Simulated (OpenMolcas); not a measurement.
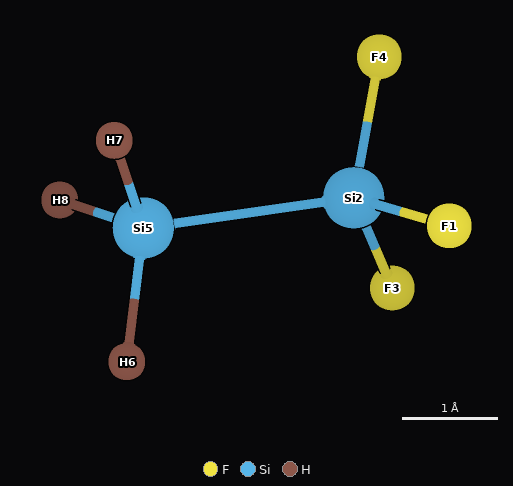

Fig. 1: The structure as given in the input (ball-and-stick view, seen at a tilt; atoms are numbered from 1 in the order of the input). Bond lengths as drawn: F–Si 1.58 Å, H–Si 1.48 Å and Si–Si 2.33 Å.

## Si₂H₃F₃ (charge +1): single-point calculation (part 1 of 4)

System: Si₂H₃F₃, charge +1, multiplicity 2.
Method: PBE/cc-pVDZ, UKS (OpenMolcas 26.06).

The geometry is that of the parent species in another charge or spin state. The geometry comes from this level: PBE0-D4/def2-TZVP.

The program's output:
```
--- Start Module: gateway ---

                                              &GATEWAY

                       available to each process: 1.9 GB of memory, 1 thread

 Basis Set     1 Label: F.CC-PVDZ
 Basis set is read from library:.
 basistype.tbl is not found

 Basis Set     2 Label: SI.CC-PVDZ
 Basis set is read from library:.
 basistype.tbl is not found

 Basis Set     3 Label: F.CC-PVDZ
 Basis set is read from library:.
 basistype.tbl is not found

 Basis Set     4 Label: SI.CC-PVDZ
 Basis set is read from library:.
 basistype.tbl is not found

 Basis Set     5 Label: H.CC-PVDZ
 Basis set is read from library:.
 basistype.tbl is not found

++    Symmetry information:
      ---------------------

                    Character Table for C1

                             E
                    a        1  x, y, xy, Rz, z, xz, Ry, yz, Rx, I
--

++    Basis set information:
      ----------------------

      Basis set label: F.CC-PVDZ.........

      Electronic valence basis set:
      ------------------
      Associated Effective Charge   9.000000 au
      Associated Actual Charge      9.000000 au
      Nuclear Model: Point charge

      Shell  nPrim  nBasis  Cartesian Spherical Contaminant
         s       9       3        X
         p       4       2        X
         d       1       1                 X

      Basis set label: SI.CC-PVDZ.........

      Electronic valence basis set:
      ------------------
      Associated Effective Charge  14.000000 au
      Associated Actual Charge     14.000000 au
      Nuclear Model: Point charge

      Shell  nPrim  nBasis  Cartesian Spherical Contaminant
         s      12       4        X
         p       8       3        X
         d       1       1                 X

      Basis set label: F.CC-PVDZ.........

      Electronic valence basis set:
      ------------------
      Associated Effective Charge   9.000000 au
      Associated Actual Charge      9.000000 au
      Nuclear Model: Point charge

      Shell  nPrim  nBasis  Cartesian Spherical Contaminant
         s       9       3        X
         p       4       2        X
         d       1       1                 X

      Basis set label: SI.CC-PVDZ.........

      Electronic valence basis set:
      ------------------
      Associated Effective Charge  14.000000 au
      Associated Actual Charge     14.000000 au
      Nuclear Model: Point charge

      Shell  nPrim  nBasis  Cartesian Spherical Contaminant
         s      12       4        X
         p       8       3        X
         d       1       1                 X

      Basis set label: H.CC-PVDZ.........

      Electronic valence basis set:
      ------------------
      Associated Effective Charge   1.000000 au
      Associated Actual Charge      1.000000 au
      Nuclear Model: Point charge

      Shell  nPrim  nBasis  Cartesian Spherical Contaminant
         s       4       2        X
         p       1       1        X
--

++    Molecular structure info:
      -------------------------

                    ************************************************
                    **** Cartesian Coordinates / bohr, angstrom ****
                    ************************************************

     Center  Label                x              y              z                     x              y              z
        1      F1               2.476486      -2.004055       2.843660              1.310500      -1.060500       1.504800
        2      SI2              1.009870      -1.871774       0.242830              0.534400      -0.990500       0.128500
        3      F3              -0.905746      -4.165901       0.203901             -0.479300      -2.204500       0.107900
        4      F4               3.015247      -2.373307      -1.915993              1.595600      -1.255900      -1.013900
        5      SI5             -1.040672       1.984968      -0.288372             -0.550700       1.050400      -0.152600
        6      H6              -2.882966       2.320395       1.798830             -1.525600       1.227900       0.951900
        7      H7               0.870408       4.036077      -0.232058              0.460600       2.135800      -0.122800
        8      H8              -2.368394       1.966071      -2.758055             -1.253300       1.040400      -1.459500

                    ***************************************
                    *    InterNuclear Distances / bohr    *
                    ***************************************

               1 F1            2 SI2           3 F3            4 F4            5 SI5           6 H6
    1 F1       0.000000
    2 SI2      2.988776        0.000000
    3 F3       4.804310        2.989000        0.000000
    4 F4       4.804259        2.988911        4.804324        0.000000
    5 SI5      6.171898        4.400154        6.172012        6.172050        0.000000
    6 H6       6.965361        5.928708        6.966006        8.403551        2.804099        0.000000
    7 H7       6.965825        5.928547        8.403406        6.965355        2.804005        4.599553
    8 H8       8.403212        5.928493        6.965171        6.965835        2.804021        4.599515

               7 H7            8 H8
    7 H7       0.000000
    8 H8       4.599502        0.000000

                    *******************************************
                    *    InterNuclear Distances / angstrom    *
                    *******************************************

               1 F1            2 SI2           3 F3            4 F4            5 SI5           6 H6
    1 F1       0.000000
    2 SI2      1.581592        0.000000
    3 F3       2.542332        1.581710        0.000000
    4 F4       2.542305        1.581664        2.542339        0.000000
    5 SI5      3.266028        2.328461        3.266088        3.266108        0.000000
    6 H6       3.685910        3.137337        3.686251        4.446968        1.483865        0.000000
    7 H7       3.686156        3.137252        4.446891        3.685907        1.483816        2.433979
    8 H8       4.446788        3.137223        3.685810        3.686161        1.483824        2.433958

               7 H7            8 H8
    7 H7       0.000000
    8 H8       2.433952        0.000000

                    **************************************
                    *    Valence Bond Angles / degree    *
                    **************************************
                          Atom centers                 Phi
                      1 F1       2 SI2      3 F3       106.97
                      1 F1       2 SI2      4 F4       106.97
                      3 F3       2 SI2      4 F4       106.97
                      6 H6       5 SI5      7 H7       110.20
                      6 H6       5 SI5      8 H8       110.20
                      7 H7       5 SI5      8 H8       110.20
--

            Nuclear Potential Energy            316.51651011 au

--- Stop Module: gateway /rc=_RC_ALL_IS_WELL_ ---

--- Start Module: seward ---

                                              &SEWARD

                       available to each process: 1.9 GB of memory, 1 thread

               SEWARD will generate:
                  Multipole Moment integrals up to order  2
                  Kinetic Energy integrals
                  Nuclear Attraction integrals (point charge)
                  One-Electron Hamiltonian integrals
                  Velocity integrals
                  Orbital angular momentum around (  0.7058  -1.2999   0.1640 )
                  Velocity quadrupole around (  0.7058  -1.2999   0.1640 )
                  Two-Electron Repulsion integrals

                   Integrals are discarded if absolute value <: 1.00E-14
                   Integral cutoff threshold is set to       <: 1.00E-16

            Nuclear Potential Energy            316.51651011 au

      Basis set specifications :
      Symmetry species         a
      Basis functions           93

--- Stop Module: seward /rc=_RC_ALL_IS_WELL_ ---
--- Module seward spent 2 seconds ---

--- Start Module: scf ---

                                                &SCF

                       available to each process: 1.9 GB of memory, 1 thread

++    Input section:
      --------------

      Header of the integral files:

      Cartesian coordinates in angstrom:
      -----------------------------------------------------
      No.  Label        X            Y            Z
      -----------------------------------------------------
       1   F1         1.31050000  -1.06050000   1.50480000
       2   SI2        0.53440000  -0.99050000   0.12850000
       3   F3        -0.47930000  -2.20450000   0.10790000
       4   F4         1.59560000  -1.25590000  -1.01390000
       5   SI5       -0.55070000   1.05040000  -0.15260000
       6   H6        -1.52560000   1.22790000   0.95190000
       7   H7         0.46060000   2.13580000  -0.12280000
       8   H8        -1.25330000   1.04040000  -1.45950000
      -----------------------------------------------------
      Nuclear repulsion energy =  316.51651011
--

++    Orbital specifications:
      -----------------------

      Symmetry species               1
                                     a
      Frozen orbitals                0
      Start temperature = 0.500
      End temperature   = 0.010
      Temperature Factor= 0.460
      Deleted orbitals               0
      Total number of orbitals      93
      Number of basis functions     93
--

      Molecular charge                           1.000

      Numerical integration parameters
      --------------------------------
      Radial quadrature type:                         MHL
      Size of radial grid:                            99
      Lebedev angular grid:                           41
      Angular grid pruned with the crowding factor:  1.00E+10
                                 and fading factor:  1.00E+01
      Screening threshold for integral computation:   1.00E-11
      Radial quadrature accuracy:                     1.00E-25
      Maximum batch size:                             128
      AO values are stored on disk
      The same grid will be used for all iterations.

      DFT functional specifications
      -----------------------------
      Using Libxc version: 6.2.2
      Please cite the following reference:
      S. Lehtola, C. Steigemann, M. J.T. Oliveira, and M. A.L. Marques.,  SoftwareX 7, 1–5 (2018) doi:10.1016/j.softx.2017.11.002

      * Perdew, Burke & Ernzerhof
        - J. P. Perdew, K. Burke, and M. Ernzerhof.,  Phys. Rev. Lett. 77, 3865 (1996) doi:10.1103/PhysRevLett.77.3865
        - J. P. Perdew, K. Burke, and M. Ernzerhof.,  Phys. Rev. Lett. 78, 1396 (1997) doi:10.1103/PhysRevLett.78.1396
      * Perdew, Burke & Ernzerhof
        - J. P. Perdew, K. Burke, and M. Ernzerhof.,  Phys. Rev. Lett. 77, 3865 (1996) doi:10.1103/PhysRevLett.77.3865
        - J. P. Perdew, K. Burke, and M. Ernzerhof.,  Phys. Rev. Lett. 78, 1396 (1997) doi:10.1103/PhysRevLett.78.1396

++    Optimization specifications:
      ----------------------------

      SCF Algorithm: Conventional USCF
      D(i)-D(i-1) density differences are used
      Number of density matrices in core                 5
      Maximum number of NDDO SCF iterations            400
      Maximum number of HF SCF iterations              400
      Threshold for SCF energy change             1.00E-10
      Threshold for density matrix                1.00E-07
      Threshold for Fock matrix                   1.00E-07
      Threshold for linear dependence             1.00E-09
      Threshold at which DIIS is turned on        1.50E-01
      Maximum depth in the DIIS procedure                5
      Maximum depth in the BFGS Hessian update          30
      Threshold at which QNR/C2DIIS is turned on  7.50E-02
      Threshold for Norm(delta) (QNR/C2DIIS)      1.00E-05
      All orbitals punched on: UHFORB
--

      Input vectors read from INPORB
      Orbital file label: *Guess orbitals

++ Convergence information
                               UHF PBE        iterations: Energy and convergence statistics

Iter     Tot. PBE        One-elec.       Two-elec.     Energy      Max Dij or  Max Fij      DNorm      TNorm      AccCon     Time
         Energy          Energy          Energy        Change      Delta Norm                                                in Sec.
   1  -874.704728424 -1893.110197128   701.888958597   0.00E+00    2.32E-01*   5.70E-01*    1.43E+01   2.17E+02   None         3.
   2  -872.160461901 -1933.670689673   744.993717665   2.54E+00*   1.84E-01*   2.97E-01*    1.97E+01   2.23E+02   EDIIS        2.
   3  -878.445113729 -1907.058888382   712.097264545  -6.28E+00*   2.68E-01*   1.34E-01*    1.16E+01   2.19E+02   EDIIS        2.
   4  -878.230217042 -1923.805641815   729.058914666   2.15E-01*   2.66E-01*   1.60E-01*    5.79E+00   2.22E+02   EDIIS        2.
   5  -879.226067440 -1906.099432824   710.356855276  -9.96E-01*   2.39E-01*   1.06E-01*    3.28E+00   2.19E+02   EDIIS        2.
   6  -879.173756682 -1919.878397528   724.188130739   5.23E-02*   7.50E-02*   5.53E-02*    2.79E+00   2.21E+02   EDIIS        2.
   7  -879.471592545 -1911.933963195   715.945860543  -2.98E-01*   1.17E-01*   2.38E-02*    2.08E+00   2.20E+02   EDIIS        2.
   8  -879.475854703 -1912.285017580   716.292652770  -4.26E-03*   5.02E-02*   1.70E-02*    1.15E+00   2.20E+02   EDIIS        2.

       Fermi aufbau procedure completed!
      nOcc(alpha)=   29
      nOcc(beta) =   28

   9  -879.480719194 -1911.951725640   715.954496339  -4.86E-03*   1.01E-01*   6.52E-03*    5.47E-01   2.20E+02   c2DIIS       2.
  10  -879.481636175 -1912.224058012   716.225911730  -9.17E-04*   1.50E-02*   4.68E-03*    2.77E-01   2.20E+02   c2DIIS       2.
  11  -879.482443129 -1912.073396103   716.074442866  -8.07E-04*   1.87E-02*   1.11E-03*    5.68E-02   2.20E+02   QNRc2DIIS    2.
  12  -879.482422839 -1912.107929186   716.108996239   2.03E-05*   1.18E-02*   2.02E-03*    4.87E-02   2.20E+02   QNRc2DIIS    2.
  13  -879.482455315 -1912.113441194   716.114475771  -3.25E-05*   2.78E-03*   3.87E-04*    2.93E-02   2.20E+02   QNRc2DIIS    2.
  14  -879.482457124 -1912.093846282   716.094879050  -1.81E-06*   9.38E-04*   4.46E-05*    6.02E-03   2.20E+02   QNRc2DIIS    2.
  15  -879.482457118 -1912.095087032   716.096119807   6.42E-09*   8.12E-04*   4.60E-05*    2.12E-03   2.20E+02   QNRc2DIIS    2.
  16  -879.482457140 -1912.096112321   716.097145073  -2.24E-08*   4.70E-04*   2.57E-05*    1.60E-03   2.20E+02   QNRc2DIIS    2.
  17  -879.482457166 -1912.094961118   716.095993845  -2.54E-08*   4.23E-05*   3.25E-06*    1.06E-03   2.20E+02   QNRc2DIIS    2.
  18  -879.482457166 -1912.094999176   716.096031903  -2.25E-10*   9.22E-06    5.28E-07*    1.09E-04   2.20E+02   QNRc2DIIS    2.
  19  -879.482457166 -1912.095006206   716.096038933  -3.41E-12    4.85E-06    1.86E-07*    2.04E-05   2.20E+02   QNRc2DIIS    2.
  20  -879.482457166 -1912.095004012   716.096036739  -1.14E-12    2.06E-06    1.13E-07*    9.74E-06   2.20E+02   QNRc2DIIS    2.
  21  -879.482457166 -1912.095002250   716.096034976   1.14E-12*   1.25E-06    8.85E-08     4.15E-06   2.20E+02   QNRc2DIIS    2.
  22  -879.482457166 -1912.095001971   716.096034697  -1.59E-12    2.51E-07    2.95E-08     2.48E-06   2.20E+02   QNRc2DIIS    2.

       Convergence after  22 Iterations
--

 *****************************************************************************************************************************
 *                                             SCF/KS-DFT Program, Final results                                             *
 *                                                       Final Results                                                       *
 *****************************************************************************************************************************

::    Total KS-DFT energy                            -879.4824571659
      One-electron energy                           -1912.0950019709
      Two-electron energy                             716.0960346974
      Nuclear repulsion energy                        316.5165101075
      Kinetic energy (interpolated)                   876.8162229851
      Virial theorem                                    1.0030408130
      Total spin, S(S+1)                                0.7513768891
      Total spin, S                                     0.5006882077
      Max non-diagonal density matrix element           0.0000001162
      Max non-diagonal Fock matrix element              0.0000000112

      All orbitals with orbital energies smaller than  E(LUMO)+0.5 are printed

++    Molecular orbitals:
      -------------------

      Title: UKS-DFT orbitals (alpha)

      Molecular orbitals for symmetry species 1: a
```

Timing: the OpenMolcas run behind this (8 atoms in its input) needed 54 s of wall time on one thread of Arm Neoverse V2. The command was `pymolcas mol.inp > mol.log`. The host was shared with other jobs.
